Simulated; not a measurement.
**ZrSi (quintet): wB97M-V, B2PLYP over vertical spin and charge gaps, def2-QZVPP**

How well do these functionals follow the top wave-function level for ZrSi (quintet) over vertical spin and charge gaps?

The runs use an electronic-structure code, Gaussian basis; def2-QZVPP, all electrons in the functionals, frozen cores in the correlation of double hybrids and RPA.

The runs, in order: wB97M-V, B2PLYP, at charge 0, quintet; charge 0, triplet; charge 0, septet; charge 1, quartet; charge 1, sextet.

### 1 The system

The geometry is a PBE0/def2-TZVP stationary point (not a proven minimum). No spin-orbit coupling is included. Elements past krypton take def2 core potentials.

2 atoms, charge 0, spin multiplicity 5.

Atoms are counted from 1 here; the program's logs count them from 0.

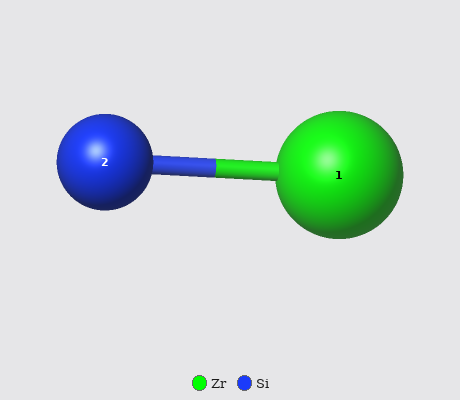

The structure; zirconium green, silicon blue; atoms are numbered from 1 in the order of the file.

No dispersion term is added; wB97M-V holds VV10 nonlocal correlation.

The geometry shown and the zero of energy belong to the point charge 0, quintet. The yardstick, UCCSD(T), and other wave-function levels (R restricted, U unrestricted, valence and pair active spaces) come from earlier runs.

### 2 wB97M-V, charge 0, quintet

Input file in.yaml:

```yaml
crystal:
  periodic: [false, false, false]
  atoms:
    - {symbol: Zr, position_ang: [0.000000, 0.000000, 0.000000]}
    - {symbol: Si, position_ang: [0.000000, 0.000000, 2.518200]}
basis:
  gaussian: {orbitals: "def2-QZVPP.json"}
magnetization: {spin_polarized: true, initial_magnetization: 4}
hamiltonian: {xc: {name: wB97M-V}}
output: {orbitals: {seedname: orbitals}}
```

Started as:

```
dft run in.yaml --threads 2 --pin off --events-out ev --progress --plain --max-ram 24576MiB --backend cuda --devices 0, --max-vram 18GiB
```

What it wrote:

```text
Functional definition: wB97M-V
  name "wB97M-V"
  cite "Mardirossian & Head-Gordon, J. Chem. Phys. 144, 214110 (2016) doi:10.1063/1.4952647"
  cite "Becke, J. Chem. Phys. 107, 8554 (1997) doi:10.1063/1.475007"
  cite "Vydrov & Van Voorhis, J. Chem. Phys. 133, 244103 (2010) doi:10.1063/1.3521275"
  # Of w^i u^j: cxij and so on, Table III.
  parameter omega = 0.3/bohr
  parameter cx = 0.15
  parameter cx01 = 1.007
  parameter cx10 = 0.259
  parameter css00 = 0.443
  parameter css04 = -1.437
  parameter css10 = -4.535
  parameter css20 = -3.390
  parameter css43 = 4.278
  parameter cos00 = 1.000
  parameter cos10 = 1.358
  parameter cos20 = 2.924
  parameter cos21 = -8.812
  parameter cos60 = -1.390
  parameter cos61 = 9.142
  parameter b = 6.0
  parameter c = 0.01
  gx(w, u) = 1 - cx + cx01*u + cx10*w
  gss(w, u) = css00 + css04*u^4 + css10*w + css20*w^2 + css43*w^4*u^3
  gos(w, u) = cos00 + cos10*w + (cos20 + cos21*u)*w^2 + (cos60 + cos61*u)*w^6
  exchange = spin_sum(e_x_unif_sr(omega)*gx(b97_w, b97_u_x)) + cx*exact_x_sr(omega) + exact_x_lr(omega)
  correlation = spin_sum(e_c_pw_mod_same_spin*gss(b97_w, b97_u_same))
      + integral(e_c_pw_mod_opposite_spin*gos(b97_w_opposite, b97_u_opposite)) + vv10(b, c)
743 factors; their error is unknown
175 factors; integrals over basis functions are off by at most 6.1e-5 eV
mean field evaluation 1: about -9149.4962 eV, gradient 9.8e0 eV
mean field evaluation 2: about -9149.6766 eV, gradient 9.6e0 eV
mean field evaluation 4: about -9150.2538 eV, gradient 9.0e-1 eV
mean field evaluation 8: about -9150.2850 eV, gradient 1.1e-1 eV
mean field evaluation 16: about -9150.2944 eV, gradient 4.3e-3 eV
mean field evaluation 32: about -9150.2944 eV, gradient 1.6e-5 eV
mean field -9150.29441657 eV, -336.2671175165 hartree, gradient 1.6e-5 eV, S^2 6.016523; 4 other end points of the search recorded, 0 dependent functions left out
reference -9150.29445511 eV, -336.2671189330 hartree; 15, 11 occupied and 136, 140 virtual orbitals, 743 factors
Total energy: -9150.29445511 eV, -336.2671189330 hartree
```

Run time: 9.5 s. Hardware: 1 × H100 (card shared with other runs) with 2 threads of AMD EPYC 7R13, shared host; peak host memory 0.98 GiB.

From the report: ⟨S²⟩ of the determinant 6.017 (pure quintet: 6.00).

### 3 wB97M-V, charge 0, triplet

in.yaml: that of step 2 with these lines changed.

```diff
@@ -7,3 +7,3 @@
   gaussian: {orbitals: "def2-QZVPP.json"}
-magnetization: {spin_polarized: true, initial_magnetization: 4}
+magnetization: {spin_polarized: true, initial_magnetization: 2}
 hamiltonian: {xc: {name: wB97M-V}}
```

The command is unchanged.

What it wrote:

```text
Functional definition: wB97M-V
  name "wB97M-V"
  cite "Mardirossian & Head-Gordon, J. Chem. Phys. 144, 214110 (2016) doi:10.1063/1.4952647"
  cite "Becke, J. Chem. Phys. 107, 8554 (1997) doi:10.1063/1.475007"
  cite "Vydrov & Van Voorhis, J. Chem. Phys. 133, 244103 (2010) doi:10.1063/1.3521275"
  # Of w^i u^j: cxij and so on, Table III.
  parameter omega = 0.3/bohr
  parameter cx = 0.15
  parameter cx01 = 1.007
  parameter cx10 = 0.259
  parameter css00 = 0.443
  parameter css04 = -1.437
  parameter css10 = -4.535
  parameter css20 = -3.390
  parameter css43 = 4.278
  parameter cos00 = 1.000
  parameter cos10 = 1.358
  parameter cos20 = 2.924
  parameter cos21 = -8.812
  parameter cos60 = -1.390
  parameter cos61 = 9.142
  parameter b = 6.0
  parameter c = 0.01
  gx(w, u) = 1 - cx + cx01*u + cx10*w
  gss(w, u) = css00 + css04*u^4 + css10*w + css20*w^2 + css43*w^4*u^3
  gos(w, u) = cos00 + cos10*w + (cos20 + cos21*u)*w^2 + (cos60 + cos61*u)*w^6
  exchange = spin_sum(e_x_unif_sr(omega)*gx(b97_w, b97_u_x)) + cx*exact_x_sr(omega) + exact_x_lr(omega)
  correlation = spin_sum(e_c_pw_mod_same_spin*gss(b97_w, b97_u_same))
      + integral(e_c_pw_mod_opposite_spin*gos(b97_w_opposite, b97_u_opposite)) + vv10(b, c)
743 factors; their error is unknown
175 factors; integrals over basis functions are off by at most 6.1e-5 eV
mean field evaluation 1: about -9146.8825 eV, gradient 1.9e1 eV
mean field evaluation 2: about -9140.4919 eV, gradient 3.8e1 eV
mean field evaluation 4: about -9149.9474 eV, gradient 1.4e0 eV
mean field evaluation 8: about -9150.0178 eV, gradient 3.0e-1 eV
mean field evaluation 16: about -9150.0685 eV, gradient 4.9e-2 eV
mean field evaluation 32: about -9150.0836 eV, gradient 1.2e-3 eV
mean field evaluation 64: about -9150.0984 eV, gradient 5.2e-5 eV
mean field evaluation 96: about -9150.0169 eV, gradient 3.3e-1 eV
mean field evaluation 128: about -9150.0696 eV, gradient 7.7e-4 eV
mean field evaluation 160: about -9150.0593 eV, gradient 9.7e-2 eV
mean field evaluation 192: about -9150.0696 eV, gradient 3.0e-4 eV
mean field evaluation 224: about -9150.0402 eV, gradient 2.1e-1 eV
mean field evaluation 256: about -9150.0696 eV, gradient 3.5e-4 eV
mean field evaluation 288: about -9150.0551 eV, gradient 1.6e-1 eV
mean field evaluation 320: about -9150.0696 eV, gradient 1.9e-4 eV
mean field evaluation 352: about -9150.0684 eV, gradient 8.4e-2 eV
mean field evaluation 384: about -9150.0696 eV, gradient 2.1e-4 eV
mean field evaluation 416: about -9150.0712 eV, gradient 5.8e-2 eV
mean field evaluation 448: about -9149.0039 eV, gradient 7.8e0 eV
mean field evaluation 480: about -9150.0249 eV, gradient 1.5e0 eV
mean field evaluation 512: about -9149.9380 eV, gradient 1.3e0 eV
mean field -9150.09844458 eV, -336.2599156789 hartree, gradient 5.8e-6 eV, S^2 2.688883; 18 other end points of the search recorded, 0 dependent functions left out
reference -9150.09848338 eV, -336.2599171048 hartree; 14, 12 occupied and 137, 139 virtual orbitals, 743 factors
Total energy: -9150.09848338 eV, -336.2599171048 hartree
```

It took 53 s on 1 × H100 (card shared with other runs) with 2 threads of AMD EPYC 7R13, shared host; peak host memory 0.99 GiB.

From the report: ⟨S²⟩ of the determinant 2.689 (pure triplet: 2.00). The determinant is far from a pure spin state, so its energy mixes those of several spin states (harmless only where they are near-degenerate, as at dissociation).

From charge 0, quintet: +0.196 eV.

### 4 wB97M-V, charge 0, septet

in.yaml: that of step 3 with these lines changed.

```diff
@@ -7,3 +7,3 @@
   gaussian: {orbitals: "def2-QZVPP.json"}
-magnetization: {spin_polarized: true, initial_magnetization: 2}
+magnetization: {spin_polarized: true, initial_magnetization: 6}
 hamiltonian: {xc: {name: wB97M-V}}
```

Same command.

What it wrote:

```text
Functional definition: wB97M-V
  name "wB97M-V"
  cite "Mardirossian & Head-Gordon, J. Chem. Phys. 144, 214110 (2016) doi:10.1063/1.4952647"
  cite "Becke, J. Chem. Phys. 107, 8554 (1997) doi:10.1063/1.475007"
  cite "Vydrov & Van Voorhis, J. Chem. Phys. 133, 244103 (2010) doi:10.1063/1.3521275"
  # Of w^i u^j: cxij and so on, Table III.
  parameter omega = 0.3/bohr
  parameter cx = 0.15
  parameter cx01 = 1.007
  parameter cx10 = 0.259
  parameter css00 = 0.443
  parameter css04 = -1.437
  parameter css10 = -4.535
  parameter css20 = -3.390
  parameter css43 = 4.278
  parameter cos00 = 1.000
  parameter cos10 = 1.358
  parameter cos20 = 2.924
  parameter cos21 = -8.812
  parameter cos60 = -1.390
  parameter cos61 = 9.142
  parameter b = 6.0
  parameter c = 0.01
  gx(w, u) = 1 - cx + cx01*u + cx10*w
  gss(w, u) = css00 + css04*u^4 + css10*w + css20*w^2 + css43*w^4*u^3
  gos(w, u) = cos00 + cos10*w + (cos20 + cos21*u)*w^2 + (cos60 + cos61*u)*w^6
  exchange = spin_sum(e_x_unif_sr(omega)*gx(b97_w, b97_u_x)) + cx*exact_x_sr(omega) + exact_x_lr(omega)
  correlation = spin_sum(e_c_pw_mod_same_spin*gss(b97_w, b97_u_same))
      + integral(e_c_pw_mod_opposite_spin*gos(b97_w_opposite, b97_u_opposite)) + vv10(b, c)
743 factors; their error is unknown
175 factors; integrals over basis functions are off by at most 6.1e-5 eV
mean field evaluation 1: about -9148.0534 eV, gradient 1.4e1 eV
mean field evaluation 2: about -9148.6242 eV, gradient 1.1e1 eV
mean field evaluation 4: about -9149.3614 eV, gradient 6.1e-1 eV
mean field evaluation 8: about -9149.3771 eV, gradient 1.0e-1 eV
mean field evaluation 16: about -9149.3873 eV, gradient 1.4e-3 eV
mean field evaluation 32: about -9149.4101 eV, gradient 4.4e-1 eV
mean field evaluation 64: about -9149.2256 eV, gradient 2.2e0 eV
mean field -9149.44328884 eV, -336.2358391493 hartree, gradient 7.5e-6 eV, S^2 12.002047; 9 other end points of the search recorded, 0 dependent functions left out
reference -9149.44332741 eV, -336.2358405668 hartree; 16, 10 occupied and 135, 141 virtual orbitals, 743 factors
Total energy: -9149.44332741 eV, -336.2358405668 hartree
```

It took 22 s on 1 × H100 (card shared with other runs) with 2 threads of AMD EPYC 7R13, shared host; peak host memory 0.98 GiB.

From the report: ⟨S²⟩ of the determinant 12.002 (pure septet: 12.00).

From charge 0, quintet: +0.851 eV.

### 5 wB97M-V, charge 1, quartet

in.yaml: that of step 4 with these lines changed.

```diff
@@ -7,3 +7,4 @@
   gaussian: {orbitals: "def2-QZVPP.json"}
-magnetization: {spin_polarized: true, initial_magnetization: 6}
+total_charge: 1
+magnetization: {spin_polarized: true, initial_magnetization: 3}
 hamiltonian: {xc: {name: wB97M-V}}
```

Launched as before.

What it wrote:

```text
Functional definition: wB97M-V
  name "wB97M-V"
  cite "Mardirossian & Head-Gordon, J. Chem. Phys. 144, 214110 (2016) doi:10.1063/1.4952647"
  cite "Becke, J. Chem. Phys. 107, 8554 (1997) doi:10.1063/1.475007"
  cite "Vydrov & Van Voorhis, J. Chem. Phys. 133, 244103 (2010) doi:10.1063/1.3521275"
  # Of w^i u^j: cxij and so on, Table III.
  parameter omega = 0.3/bohr
  parameter cx = 0.15
  parameter cx01 = 1.007
  parameter cx10 = 0.259
  parameter css00 = 0.443
  parameter css04 = -1.437
  parameter css10 = -4.535
  parameter css20 = -3.390
  parameter css43 = 4.278
  parameter cos00 = 1.000
  parameter cos10 = 1.358
  parameter cos20 = 2.924
  parameter cos21 = -8.812
  parameter cos60 = -1.390
  parameter cos61 = 9.142
  parameter b = 6.0
  parameter c = 0.01
  gx(w, u) = 1 - cx + cx01*u + cx10*w
  gss(w, u) = css00 + css04*u^4 + css10*w + css20*w^2 + css43*w^4*u^3
  gos(w, u) = cos00 + cos10*w + (cos20 + cos21*u)*w^2 + (cos60 + cos61*u)*w^6
  exchange = spin_sum(e_x_unif_sr(omega)*gx(b97_w, b97_u_x)) + cx*exact_x_sr(omega) + exact_x_lr(omega)
  correlation = spin_sum(e_c_pw_mod_same_spin*gss(b97_w, b97_u_same))
      + integral(e_c_pw_mod_opposite_spin*gos(b97_w_opposite, b97_u_opposite)) + vv10(b, c)
743 factors; their error is unknown
175 factors; integrals over basis functions are off by at most 6.1e-5 eV
mean field evaluation 1: about -9139.9732 eV, gradient 2.2e1 eV
mean field evaluation 2: about -9138.0636 eV, gradient 3.0e1 eV
mean field evaluation 4: about -9143.6246 eV, gradient 1.4e0 eV
mean field evaluation 8: about -9143.6937 eV, gradient 1.8e-1 eV
mean field evaluation 16: about -9143.7037 eV, gradient 2.9e-3 eV
mean field evaluation 32: about -9143.8840 eV, gradient 4.2e-5 eV
mean field -9143.88402342 eV, -336.0315399137 hartree, gradient 1.0e-5 eV, S^2 3.767116; 4 other end points of the search recorded, 0 dependent functions left out
reference -9143.88406946 eV, -336.0315416053 hartree; 14, 11 occupied and 137, 140 virtual orbitals, 743 factors
Total energy: -9143.88406946 eV, -336.0315416053 hartree
```

Wall time 28 s (1 × H100 (card shared with other runs) with 2 threads of AMD EPYC 7R13, shared host); peak host memory 0.98 GiB.

From the report: ⟨S²⟩ of the determinant 3.767 (pure quartet: 3.75).

From charge 0, quintet: +6.410 eV.

### 6 wB97M-V, charge 1, sextet

in.yaml: that of step 5 with these lines changed.

```diff
@@ -8,3 +8,3 @@
 total_charge: 1
-magnetization: {spin_polarized: true, initial_magnetization: 3}
+magnetization: {spin_polarized: true, initial_magnetization: 5}
 hamiltonian: {xc: {name: wB97M-V}}
```

The command is unchanged.

What it wrote:

```text
Functional definition: wB97M-V
  name "wB97M-V"
  cite "Mardirossian & Head-Gordon, J. Chem. Phys. 144, 214110 (2016) doi:10.1063/1.4952647"
  cite "Becke, J. Chem. Phys. 107, 8554 (1997) doi:10.1063/1.475007"
  cite "Vydrov & Van Voorhis, J. Chem. Phys. 133, 244103 (2010) doi:10.1063/1.3521275"
  # Of w^i u^j: cxij and so on, Table III.
  parameter omega = 0.3/bohr
  parameter cx = 0.15
  parameter cx01 = 1.007
  parameter cx10 = 0.259
  parameter css00 = 0.443
  parameter css04 = -1.437
  parameter css10 = -4.535
  parameter css20 = -3.390
  parameter css43 = 4.278
  parameter cos00 = 1.000
  parameter cos10 = 1.358
  parameter cos20 = 2.924
  parameter cos21 = -8.812
  parameter cos60 = -1.390
  parameter cos61 = 9.142
  parameter b = 6.0
  parameter c = 0.01
  gx(w, u) = 1 - cx + cx01*u + cx10*w
  gss(w, u) = css00 + css04*u^4 + css10*w + css20*w^2 + css43*w^4*u^3
  gos(w, u) = cos00 + cos10*w + (cos20 + cos21*u)*w^2 + (cos60 + cos61*u)*w^6
  exchange = spin_sum(e_x_unif_sr(omega)*gx(b97_w, b97_u_x)) + cx*exact_x_sr(omega) + exact_x_lr(omega)
  correlation = spin_sum(e_c_pw_mod_same_spin*gss(b97_w, b97_u_same))
      + integral(e_c_pw_mod_opposite_spin*gos(b97_w_opposite, b97_u_opposite)) + vv10(b, c)
743 factors; their error is unknown
175 factors; integrals over basis functions are off by at most 6.1e-5 eV
mean field evaluation 1: about -9142.4205 eV, gradient 1.5e1 eV
mean field evaluation 2: about -9143.3705 eV, gradient 9.4e0 eV
mean field evaluation 4: about -9143.7650 eV, gradient 7.3e-1 eV
mean field evaluation 8: about -9143.8068 eV, gradient 9.9e-2 eV
mean field evaluation 16: about -9143.8155 eV, gradient 6.4e-4 eV
mean field evaluation 32: about -9143.7334 eV, gradient 1.2e0 eV
mean field -9143.81554050 eV, -336.0290232126 hartree, gradient 1.2e-5 eV, S^2 8.752154; 5 other end points of the search recorded, 0 dependent functions left out
reference -9143.81558320 eV, -336.0290247817 hartree; 15, 10 occupied and 136, 141 virtual orbitals, 743 factors
Total energy: -9143.81558320 eV, -336.0290247817 hartree
```

Wall time 10 s (1 × H100 (card shared with other runs) with 2 threads of AMD EPYC 7R13, shared host); peak host memory 0.98 GiB.

From the report: ⟨S²⟩ of the determinant 8.752 (pure sextet: 8.75).

From charge 0, quintet: +6.479 eV.

### 7 B2PLYP, charge 0, quintet

Input file in.yaml:

```yaml
crystal:
  periodic: [false, false, false]
  atoms:
    - {symbol: Zr, position_ang: [0.000000, 0.000000, 0.000000]}
    - {symbol: Si, position_ang: [0.000000, 0.000000, 2.518200]}
basis:
  gaussian: {orbitals: "def2-QZVPP.json"}
magnetization: {spin_polarized: true, initial_magnetization: 4}
hamiltonian: {xc: {name: B2PLYP}}
correlation: {electrons: outside_noble_gas}
```

Same command.

What it wrote:

```text
Functional definition: B2PLYP
  name "B2PLYP"
  cite "Grimme, J. Chem. Phys. 124, 034108 (2006) doi:10.1063/1.2148954"
  cite "Becke, Phys. Rev. A 38, 3098 (1988) doi:10.1103/PhysRevA.38.3098"
  cite "Lee, Yang & Parr, Phys. Rev. B 37, 785 (1988) doi:10.1103/PhysRevB.37.785"
  parameter a = 0.53
  parameter c = 0.27
  exchange = (1 - a)*b88_x + a*exact_x
  correlation = (1 - c)*lyp_c + c*(mp2_os + mp2_ss)
923 factors; integrals over basis functions are off by at most 6.2e-4 eV
mean field evaluation 1: about -9142.9063 eV, gradient 1.3e1 eV
mean field evaluation 2: about -9142.9772 eV, gradient 1.3e1 eV
mean field evaluation 4: about -9144.1191 eV, gradient 3.2e0 eV
mean field evaluation 8: about -9144.2262 eV, gradient 2.0e-1 eV
mean field evaluation 16: about -9144.2301 eV, gradient 3.4e-3 eV
mean field evaluation 32: about -9144.2301 eV, gradient 4.7e-5 eV
mean field evaluation 64: about -9144.2295 eV, gradient 1.1e-1 eV
mean field -9144.23007068 eV, -336.0442569156 hartree, gradient 3.9e-6 eV, S^2 6.037172; 6 other end points of the search recorded, 0 dependent functions left out
9 core orbitals not correlated: weight in the atoms' cores, before any rotation towards them, 0.999 or more for the frozen orbitals, at most 0.001 for the correlated occupied ones
reference -9144.23018324 eV, -336.0442610523 hartree; 6, 2 occupied and 136, 140 virtual orbitals, 923 factors
second order -5.87115706 eV of doubles, -0.00000000 eV of singles
Total energy: -9145.81539565 eV, -336.1025165338 hartree
```

It took 13 s on 1 × H100 (card shared with other runs) with 2 threads of AMD EPYC 7R13, shared host; peak host memory 0.87 GiB.

From the report: ⟨S²⟩ of the determinant 6.037 (pure quintet: 6.00).

### 8 B2PLYP, charge 0, triplet

in.yaml: that of step 7 with these lines changed.

```diff
@@ -7,3 +7,3 @@
   gaussian: {orbitals: "def2-QZVPP.json"}
-magnetization: {spin_polarized: true, initial_magnetization: 4}
+magnetization: {spin_polarized: true, initial_magnetization: 2}
 hamiltonian: {xc: {name: B2PLYP}}
```

Launched as before.

What it wrote:

```text
Functional definition: B2PLYP
  name "B2PLYP"
  cite "Grimme, J. Chem. Phys. 124, 034108 (2006) doi:10.1063/1.2148954"
  cite "Becke, Phys. Rev. A 38, 3098 (1988) doi:10.1103/PhysRevA.38.3098"
  cite "Lee, Yang & Parr, Phys. Rev. B 37, 785 (1988) doi:10.1103/PhysRevB.37.785"
  parameter a = 0.53
  parameter c = 0.27
  exchange = (1 - a)*b88_x + a*exact_x
  correlation = (1 - c)*lyp_c + c*(mp2_os + mp2_ss)
923 factors; integrals over basis functions are off by at most 6.2e-4 eV
mean field evaluation 1: about -9139.6163 eV, gradient 2.2e1 eV
mean field evaluation 2: about -9139.6823 eV, gradient 2.2e1 eV
mean field evaluation 4: about -9143.4938 eV, gradient 3.5e0 eV
mean field evaluation 8: about -9143.6017 eV, gradient 7.3e-1 eV
mean field evaluation 16: about -9143.8629 eV, gradient 8.0e-1 eV
mean field evaluation 32: about -9143.9748 eV, gradient 4.9e-1 eV
mean field evaluation 64: about -9129.7348 eV, gradient 6.2e1 eV
mean field evaluation 96: about -9143.8423 eV, gradient 2.2e-2 eV
mean field evaluation 128: about -9143.9472 eV, gradient 4.9e-3 eV
mean field evaluation 160: about -9143.8207 eV, gradient 8.5e-2 eV
mean field evaluation 192: about -9143.9462 eV, gradient 2.8e-2 eV
mean field evaluation 224: about -9143.8423 eV, gradient 1.2e-2 eV
mean field evaluation 256: about -9143.9455 eV, gradient 4.0e-1 eV
mean field evaluation 288: about -9143.8084 eV, gradient 3.6e-1 eV
mean field evaluation 320: about -9143.8119 eV, gradient 4.3e-1 eV
mean field evaluation 352: about -9143.9352 eV, gradient 7.7e-3 eV
mean field evaluation 384: about -9143.8861 eV, gradient 4.9e-1 eV
mean field evaluation 416: about -9143.9032 eV, gradient 3.1e0 eV
mean field evaluation 448: about -9143.9980 eV, gradient 3.0e-1 eV
mean field evaluation 480: about -9140.2632 eV, gradient 1.3e1 eV
mean field evaluation 512: about -9141.7199 eV, gradient 1.9e0 eV
mean field -9144.00076691 eV, -336.0358301575 hartree, gradient 7.0e-6 eV, S^2 3.013667; 22 other end points of the search recorded, 0 dependent functions left out
9 core orbitals not correlated: weight in the atoms' cores, before any rotation towards them, 0.999 or more for the frozen orbitals, at most 0.001 for the correlated occupied ones
reference -9144.00087818 eV, -336.0358342465 hartree; 5, 3 occupied and 137, 139 virtual orbitals, 923 factors
second order -5.94527184 eV of doubles, -0.00000000 eV of singles
Total energy: -9145.60610157 eV, -336.0948251183 hartree
```

Wall time 37 s (1 × H100 (card shared with other runs) with 2 threads of AMD EPYC 7R13, shared host); peak host memory 0.88 GiB.

From the report: ⟨S²⟩ of the determinant 3.014 (pure triplet: 2.00). The determinant is far from a pure spin state, so its energy mixes those of several spin states (harmless only where they are near-degenerate, as at dissociation).

From charge 0, quintet: +0.209 eV.

[end of part 1 of 2]
